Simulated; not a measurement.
# SiHCl+ (doublet): the correlation ladder, cc-pVDZ, part 2 of 2

Gaussian basis; cc-pVDZ, core rule «outside noble gas», up to 10 orbitals frozen.

**9. CCSDTQ on ROHF**

Contents of in.yaml:

```yaml
crystal:
  periodic: [false, false, false]
  atoms:
    - {symbol: Si, position_ang: [0.000000, -0.097122, 1.110575]}
    - {symbol: Cl, position_ang: [0.000000, 0.042769, -0.932187]}
    - {symbol: H, position_ang: [0.000000, 1.201899, 1.843159]}
basis:
  gaussian: {orbitals: cc-pVDZ}
total_charge: 1
magnetization: {spin_polarized: false, initial_magnetization: 1}
correlation: {method: ccsdtq, electrons: outside_noble_gas}
```

The run is started by

```sh
> dft run in.yaml --threads 2 --pin off --events-out ev --progress --plain --max-ram 24576MiB --backend cuda --devices 0, --max-vram 18GiB
```

Standard output, cut to the lines that bear on the results:

```text
Functional definition: HF
  name "HF"
  cite "Fock, Z. Phys. 61, 126 (1930) doi:10.1007/BF01340294"
  parent pbe
[...]
776 factors; integrals over basis functions are off by at most 1.6e-7 eV
[...]
mean field -20373.23012205 eV, -748.7023975141 hartree, gradient 2.7e-6 eV, S^2 0.750000; 1 other end points of the search recorded, 0 dependent functions left out
[...]
determinant -20373.23012205 eV, -748.7023975141 hartree, with singles and doubles -20379.31014146 eV, -748.9258341061 hartree
determinant -20370.19518125 eV, -748.5908654966 hartree, with singles and doubles -20376.70028556 eV, -748.8299236709 hartree
10 core orbitals not correlated: weight in the atoms' cores, before any rotation towards them, 1.000 or more for the frozen orbitals, at most 0.000 for the correlated occupied ones
reference -20373.23012205 eV, -748.7023975141 hartree; 6, 5 occupied and 25, 26 virtual orbitals, 776 factors
second order -5.31865821 eV of doubles, -0.03780295 eV of singles
cycle   1  -5.80903001 eV  change   -4.5e-1 eV  update   8.8e-2
[...]
cycle  21  -6.31438367 eV  change    4.0e-7 eV  update   1.2e-6
Total energy: -20379.54450572 eV, -748.9344468339 hartree
```

Run time: 60 s. Hardware: 1 × H100 (card shared with other runs) with 2 threads of AMD EPYC 7R13, shared host; peak host memory 0.88 GiB.

From the report: correlation -6.3144 eV; T1 0.033; largest double amplitude 0.05.

**10. CCSDTQ on UHF**

in.yaml: that of step 9 with these lines changed.

```diff
@@ -9,3 +9,3 @@
 total_charge: 1
-magnetization: {spin_polarized: false, initial_magnetization: 1}
+magnetization: {spin_polarized: true, initial_magnetization: 1}
 correlation: {method: ccsdtq, electrons: outside_noble_gas}
```

Launched as before.

Standard output, cut to the lines that bear on the results:

```text
Functional definition: HF
  name "HF"
  cite "Fock, Z. Phys. 61, 126 (1930) doi:10.1007/BF01340294"
  parent pbe
[...]
776 factors; integrals over basis functions are off by at most 1.6e-7 eV
[...]
mean field -20373.30686927 eV, -748.7052179223 hartree, gradient 4.0e-6 eV, S^2 0.762264; 0 other end points of the search recorded, 0 dependent functions left out
10 core orbitals not correlated: weight in the atoms' cores, before any rotation towards them, 1.000 or more for the frozen orbitals, at most 0.000 for the correlated occupied ones
reference -20373.30686927 eV, -748.7052179223 hartree; 6, 5 occupied and 25, 26 virtual orbitals, 776 factors
second order -5.29612818 eV of doubles, -0.00000000 eV of singles
cycle   1  -5.74545281 eV  change   -4.5e-1 eV  update   8.6e-2
[...]
cycle  21  -6.23795349 eV  change    3.4e-7 eV  update   1.3e-6
Total energy: -20379.54482276 eV, -748.9344584850 hartree
```

Wall time 84 s (1 × H100 (card shared with other runs) with 2 threads of AMD EPYC 7R13, shared host); peak host memory 0.87 GiB.

From the report: ⟨S²⟩ of the determinant 0.762 (pure doublet: 0.75); correlation -6.2380 eV; T1 0.027; largest double amplitude 0.05.

**11. CASSCF and MRCISD+Q, 11 electrons in 9 orbitals**

in.yaml: that of step 10 with these lines changed.

```diff
@@ -9,3 +9,3 @@
 total_charge: 1
-magnetization: {spin_polarized: true, initial_magnetization: 1}
-correlation: {method: ccsdtq, electrons: outside_noble_gas}
+magnetization: {spin_polarized: false, initial_magnetization: 1}
+correlation: {method: fic_mrcisd_q, electrons: outside_noble_gas, active_space: {window: {electrons: 11, orbitals: 9}, shells: [{species: Cl, l: s, shell: 3}, {species: Cl, l: p, shell: 3}, {species: H, l: s, shell: 1}, {species: Si, l: s, shell: 3}, {species: Si, l: p, shell: 3}]}}
```

The run is started by

```sh
> dft run in.yaml --threads 1 --pin off --events-out ev --progress --plain --max-ram 4096MiB --backend cpu
```

Standard output, cut to the lines that bear on the results:

```text
Functional definition: HF
  name "HF"
  cite "Fock, Z. Phys. 61, 126 (1930) doi:10.1007/BF01340294"
  parent pbe
[...]
776 factors; integrals over basis functions are off by at most 1.6e-7 eV
[...]
mean field -20373.23012205 eV, -748.7023975141 hartree, gradient 2.7e-6 eV, S^2 0.750000; 0 other end points of the search recorded, 0 dependent functions left out
reference -20373.23012205 eV, -748.7023975141 hartree; 16, 15 occupied and 25, 26 virtual orbitals, 776 factors
state -20374.76822827 eV, -748.7589218752 hartree
contracted CI cycle   1: correlation 0.00000000 eV, 0.0000000000 hartree, residual 1.73e1 eV
contracted CI cycle   2: correlation -4.21830176 eV, -0.1550197305 hartree, residual 3.42e0 eV
contracted CI cycle   3: correlation -4.39658032 eV, -0.1615713467 hartree, residual 7.70e-1 eV
contracted CI cycle   4: correlation -4.40669691 eV, -0.1619431243 hartree, residual 2.01e-1 eV
contracted CI cycle   5: correlation -4.40736945 eV, -0.1619678399 hartree, residual 5.61e-2 eV
contracted CI cycle   6: correlation -4.40742654 eV, -0.1619699380 hartree, residual 1.84e-2 eV
contracted CI cycle   7: correlation -4.40743232 eV, -0.1619701504 hartree, residual 5.59e-3 eV
contracted CI cycle   8: correlation -4.40743284 eV, -0.1619701693 hartree, residual 1.56e-3 eV
state -20374.76822827 eV, -748.7589218752 hartree; corrected -20379.49736880 eV, -748.9327145840 hartree
Total energy: -20379.49736880 eV, -748.9327145840 hartree
Checks for a lower state left out: starts, orbital_swaps
```

Run time: 4.8 s. Hardware: 1 thread of AMD EPYC 7R13, shared host; peak memory 0.36 GiB.

From the report: 5,292 determinants; active occupations 2.00, 1.99, 1.98, 1.98, 1.97, 1.01, 0.03, 0.03, 0.02.

**12. CASSCF and NEVPT2, 11 electrons in 9 orbitals**

Contents of in.yaml:

```yaml
crystal:
  periodic: [false, false, false]
  atoms:
    - {symbol: Si, position_ang: [0.000000, -0.097122, 1.110575]}
    - {symbol: Cl, position_ang: [0.000000, 0.042769, -0.932187]}
    - {symbol: H, position_ang: [0.000000, 1.201899, 1.843159]}
basis:
  gaussian: {orbitals: cc-pVDZ}
total_charge: 1
magnetization: {spin_polarized: false, initial_magnetization: 1}
correlation: {method: sc_nevpt2, electrons: outside_noble_gas, active_space: {window: {electrons: 11, orbitals: 9}, shells: [{species: Cl, l: s, shell: 3}, {species: Cl, l: p, shell: 3}, {species: H, l: s, shell: 1}, {species: Si, l: s, shell: 3}, {species: Si, l: p, shell: 3}]}}
```

Same command.

Standard output:

```text
Functional definition: HF
  name "HF"
  cite "Fock, Z. Phys. 61, 126 (1930) doi:10.1007/BF01340294"
  parent pbe
  exchange = exact_x
  correlation = 0
776 factors; integrals over basis functions are off by at most 1.6e-7 eV
mean field evaluation 1: about -20370.5806 eV, gradient 2.5e1 eV
mean field evaluation 2: about -20370.5838 eV, gradient 2.5e1 eV
mean field evaluation 4: about -20373.1259 eV, gradient 2.5e0 eV
mean field evaluation 8: about -20373.2301 eV, gradient 1.8e-3 eV
mean field -20373.23012205 eV, -748.7023975141 hartree, gradient 2.7e-6 eV, S^2 0.750000; 0 other end points of the search recorded, 0 dependent functions left out
reference -20373.23012205 eV, -748.7023975141 hartree; 16, 15 occupied and 25, 26 virtual orbitals, 776 factors
state -20374.76822827 eV, -748.7589218752 hartree
state -20374.76822827 eV, -748.7589218752 hartree; corrected -20378.42602079 eV, -748.8933432709 hartree
Total energy: -20378.42602079 eV, -748.8933432709 hartree
Checks for a lower state left out: starts, orbital_swaps
```

Run time: 3.1 s. Hardware: 1 thread of AMD EPYC 7R13, shared host.

From the report: 5,292 determinants; active occupations 2.00, 1.99, 1.98, 1.98, 1.97, 1.01, 0.03, 0.03, 0.02.

**13. Natural occupations**

Natural occupations of the CASSCF valence state about the gap (report; correlated orbitals 2 to 9): 1.992, 1.981, 1.978, 1.969, 1.005, 0.030, 0.026, 0.021. The count of effectively unpaired electrons, Σ n²(2 − n)², is 1.02; a single determinant of this spin has 1.

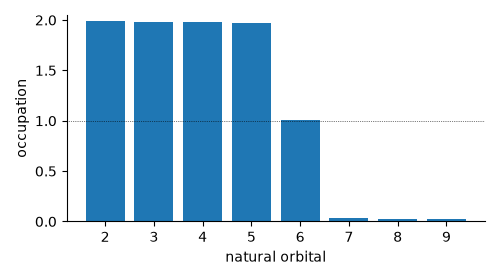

Natural occupations of the CASSCF valence state.

**14. Misses and costs**

The yardstick is UCCSDTQ, where the cluster series has nearly closed. Rows without a time come out of other runs: HF, MP2 and CCSD of CCSD(T), CCSDT of CCSDT(Q), CASSCF and MRCISD of the multireference runs. The times of RCCSD(T), UCCSD(T) include forces.

Differences are taken before rounding.

| method | energy from the lowest RHF (kcal/mol) | from UCCSDTQ (kcal/mol) | time |
| --- | --- | --- | --- |
| RHF | 0.00 | +145.62 |  |
| UHF | -1.77 | +143.85 |  |
| RMP2 | -123.52 | +22.10 |  |
| UMP2 | -123.90 | +21.72 |  |
| CISD | -130.10 | +15.52 | 1.2 s |
| RCCSD | -140.25 | +5.37 |  |
| UCCSD | -140.31 | +5.32 |  |
| RCCSD(T) | -144.61 | +1.01 | 2.1 s |
| UCCSD(T) | -144.62 | +1.01 | 2.2 s |
| BCCD(T) | -144.62 | +1.00 | 1.5 s |
| RCCSDT | -145.30 | +0.32 |  |
| UCCSDT | -145.30 | +0.32 |  |
| RCCSDT(Q) | -145.58 | +0.05 | 15 s |
| UCCSDT(Q) | -145.68 | -0.06 | 13 s |
| RCCSDTQ | -145.61 | +0.01 | 60 s (GPU) |
| UCCSDTQ | -145.62 | 0 | 84 s (GPU) |
| CASSCF valence | -35.47 | +110.15 |  |
| NEVPT2 valence | -119.82 | +25.80 | 3.1 s |
| MRCISD valence | -137.11 | +8.51 |  |
| MRCISD+Q valence | -144.53 | +1.09 | 4.8 s |

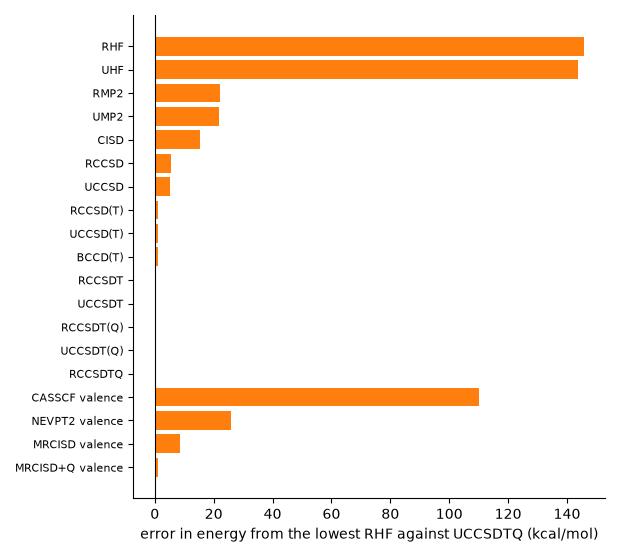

How far each level lands from UCCSDTQ.

Some runs used a GPU and others CPU threads alone; cost is compared among the CPU runs only.

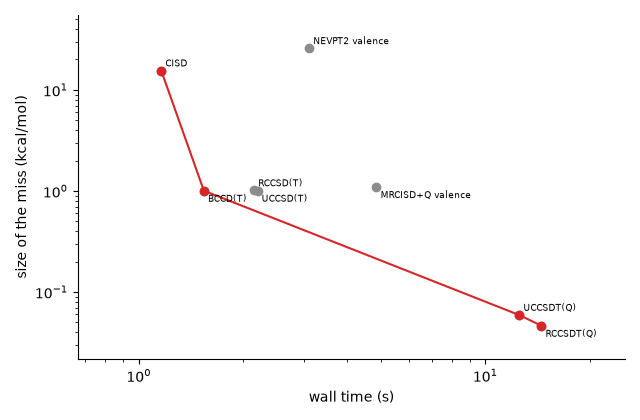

Miss against cost. Red marks the levels that no quicker level drawn beats. Times are from a shared host.

**15. Outcome**

This closing draws on all 2 parts.

```
                         quantity                                          value
     UCCSDTQ below the RHF energy                                     -6.3148 eV
                RMP2 from UCCSDTQ                                +22.10 kcal/mol
                UMP2 from UCCSDTQ                                +21.72 kcal/mol
               RCCSD from UCCSDTQ                                 +5.37 kcal/mol
            RCCSD(T) from UCCSDTQ                                 +1.01 kcal/mol
            UCCSD(T) from UCCSDTQ                                 +1.01 kcal/mol
           RCCSDT(Q) from UCCSDTQ                                 +0.05 kcal/mol
           UCCSDT(Q) from UCCSDTQ                                 -0.06 kcal/mol
      NEVPT2 valence from UCCSDTQ                                +25.80 kcal/mol
    MRCISD+Q valence from UCCSDTQ                                 +1.09 kcal/mol
levels within 1 kcal/mol (43 meV)  RCCSDT, UCCSDT, RCCSDT(Q), UCCSDT(Q), RCCSDTQ
                    T1 diagnostic                                          0.031
   effectively unpaired electrons                                           1.02
```

In words: RCCSD(T) lands +1.01 kcal/mol from the yardstick (0.7 % of the correlation energy). One determinant dominates. Of the multireference levels listed MRCISD+Q valence comes nearest in total energy (+1.09 kcal/mol), which doesn't show that its space is the better one. These misses are within one basis, not against nature; the frozen cores of restricted and unrestricted runs differ, which can shift their rows.

RCCSDT(Q) reaches 0.05 kcal/mol from the reference in 15 s; the quickest level in the cost chart, CISD, takes 1.2 s and misses by 15.52 kcal/mol.
